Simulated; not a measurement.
**Mending a single-point calculation on ZrHg3**

System: ZrHg3 (4 atoms in the cell).
Method of the first run: DFT, PBE, plane waves, PAW.

The structure was made by a generator, so it may or may not be a known phase. Text and figures count atoms from 1; the logs count them from 0 in places.

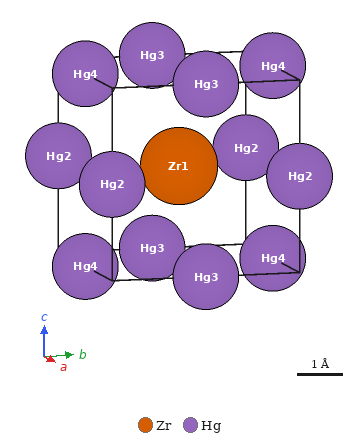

**Figure 1.** The structure as given in the input (spheres-only view of the cell of the calculation, seen at an oblique angle; atoms are numbered from 1 in the order of the input). An atom can appear more than once, as a periodic image.

The input, the first run:
```yaml
crystal:
  lattice:
    - [4.3564433746, 0.0, 0.0]
    - [0.0, 4.3564433746, 0.0]
    - [0.0, 0.0, 4.3564433746]
  atoms:
    - { symbol: Zr, position: [0.5, 0.5, 0.5] }
    - { symbol: Hg, position: [0.0, 0.0, 0.5] }
    - { symbol: Hg, position: [0.0, 0.5, 0.0] }
    - { symbol: Hg, position: [0.5, 0.0, 0.0] }
basis:
  ecutwfc: 420
kpoints:
  mp_grid: { grid: [10, 10, 10] }
  KSPACING: 60
hamiltonian:
  xc: pbe
scf:
  occupations: { method: gaussian, width: 0.1 }
  max_iter: 100
output:
  forces: true
  eigenvalues: true
  stress: true
```

Command:
```bash
dft run input.yaml --threads 1 --pin off --max-ram 2560MiB --backend cpu --events-out ev --progress --plain --runs-dir out
```

Hardware: 1 thread of Intel Xeon @ 2.50GHz (Skylake/Cascade Lake), 189 GiB of memory available, shared host.

Output (the first run):
```
Error: YAML parse error: error: line 15 column 3: unknown field `KSPACING`, expected one of mp_grid, list, band_path, initial_grid, further_shifts
  --> <input>:15:3
   |
13 | kpoints:
14 |   mp_grid: { grid: [10, 10, 10] }
15 |   KSPACING: 60
   |   ^ unknown field `KSPACING`, expected one of mp_grid, list, band_path, initial_grid, further_shifts
16 | hamiltonian:
17 |   xc: pbe
   |
```

### Diagnose this run and give a change of the input that cures it.

A setting was made wrong on purpose: a keyword of another program (`kpoints.KSPACING`). The program refused the input: “YAML parse error: error: line 15 column 3: unknown field `KSPACING`, expected one of mp_grid, list, band_path, initial_grid, further_shifts --> <input>:15:3 | 13 | kpoints: 14 | mp_grid: { grid: [10, 10, 10] } 15 | KSPACING: 60 | ^ unknown field `KSPACING`, expected one of mp_grid, list, band_path, initial_grid, …”

A run of the same system that converges differs from this input as follows (lines with − go, lines with + come):
```diff
-  KSPACING: 60
-  max_iter: 100
```

Output, shortened to warnings, some set-up lines, iterations and results (the second run):
```
Basis set: ecut = 420 eV, 1575 PW (Γ), exchange–correlation on 60×60×60 points (8 copies of the dense FFT grid, shifted against one another)
Symmetry: 48 space group operations
k-points: 56 of 1000
Initial density: superposition of atomic densities (neutral atoms: chi_scale 0, normalization atom), corrected by the library's trained network
[...]
SCF iter   1: F=—  HF=-45624.413711 eV  |F-HF|=—  |Δ(HF+E_count)|=         —  Δρ=3.31e-3  dr2=2.87e-2  ethr=1.77e-3  ⟨swp⟩=6.0  Hψ=8375  notcnv=0  defer=4
SCF iter   2: F=—  HF=-45624.411302 eV  |F-HF|=—  |Δ(HF+E_count)|=   2.41e-3  Δρ=1.71e-3  dr2=8.02e-3  ethr=3.99e-5  ⟨swp⟩=1.1  Hψ=2916  notcnv=0  defer=7
SCF iter   3: F=—  HF=-45624.409809 eV  |F-HF|=—  |Δ(HF+E_count)|=   1.49e-3  Δρ=5.57e-4  dr2=6.58e-4  ethr=1.11e-5  ⟨swp⟩=2.0  Hψ=2690  notcnv=0  defer=7
SCF iter   4: F=—  HF=-45624.409607 eV  |F-HF|=—  |Δ(HF+E_count)|=   2.02e-4  Δρ=1.49e-4  dr2=3.44e-5  ethr=9.14e-7  ⟨swp⟩=2.2  Hψ=3640  notcnv=0  defer=7
SCF iter   5: F=—  HF=-45624.409592 eV  |F-HF|=—  |Δ(HF+E_count)|=   1.52e-5  Δρ=3.87e-5  dr2=1.82e-6  ethr=4.78e-8  ⟨swp⟩=2.1  Hψ=3406  notcnv=0  defer=7
SCF iter   6: F=—  HF=-45624.409592 eV  |F-HF|=—  |Δ(HF+E_count)|=   3.49e-7  Δρ=1.15e-5  dr2=1.03e-7  ethr=2.53e-9  ⟨swp⟩=2.0  Hψ=3528  notcnv=0  defer=7
SCF iter   7: F=-45624.409592 eV  HF=-45624.409592 eV  |F-HF|=6.94e-9  |Δ(HF+E_count)|=   4.00e-8  Δρ=4.37e-6  dr2=1.46e-8  ethr=1.39e-10  ⟨swp⟩=8.1  Hψ=8871  notcnv=0
SCF 1 converged in 7 iterations: F = -45624.409592 eV  dr2 = 1.46e-8
SCF converged after 7 iterations
Free energy (F): -45624.409592 eV
Harris-Foulkes:  -45624.409592 eV  (|F-HF|=6.94e-9)
Internal energy: -45624.387664 eV  (E = F + TS)
E sigma→0 (E₀):  -45624.398628 eV
Entropy (-TS):   -0.021929 eV (-5.482 meV/atom)
Fermi energy:    17.311958 eV
--- Per-component energies (eV) ---
  E_band       = -1096.709099
  E_kinetic    = 2147.586630
  E_local      = -7754.332494  (includes V_loc(G=0)·N_el)
  E_nonlocal   = 291.991688
  E_hartree    = 3300.665841
  E_xc         = -827.178571
  E_vxc        = -983.816471  (∫ρ·V_xc dr)
  E_paw        = -32784.039573  (= ΣΔE_a)
  E_vpaw       = -1399.484251  (= ΣTr[D̂ρ^β])
  E_aug_tail   = 0.002780  (compensation charges beyond the density's cutoff)
  E_ewald      = -9999.083964
  E_smearing   = -0.021929  (= −TS)
  E_closure    = -0.000000  (closes the sum)
  Σ components = -45624.409592   (vs F -45624.409592, Δ=0.00e0)
--- Forces (eV/Å), atoms counted from 1 ---
  atom   1  Zr     0.00000000     0.00000000    -0.00000000
  atom   2  Hg     0.00000000    -0.00000000    -0.00000000
  atom   3  Hg     0.00000000     0.00000000    -0.00000000
  atom   4  Hg     0.00000000    -0.00000000     0.00000000
  max |Σ_I F_I| component: 1.45e-28 eV/Å
--- Stress (GPa, compression-positive) ---
        6.095593       0.000000      -0.000000
        0.000000       6.095593       0.000000
        0.000000       0.000000       6.095593
  P = ⅓ Tr σ = 6.0956 GPa (60.956 kbar)
```

The two runs side by side:

| quantity | the first run | the second run |
| --- | --- | --- |
| outcome | refused | converged |
| free energy per atom (eV) | – | −11406.1024 |
| gap on the mesh (eV) | – | 0.00 |
| pressure (GPa) | – | 6.10 |
| volume per atom (Å³) | – | 20.67 |
| largest force (eV/Å) | – | 0.000 |
| SCF iterations | – | 7 |
| irreducible k-points | – | 56 |
| plane waves at Γ | – | 1575 |

Notes on the second run: Spin–orbit coupling is left out, which matters for Hg. The cell is under a pressure of 6.1 GPa at this level, so it is not at its equilibrium volume.
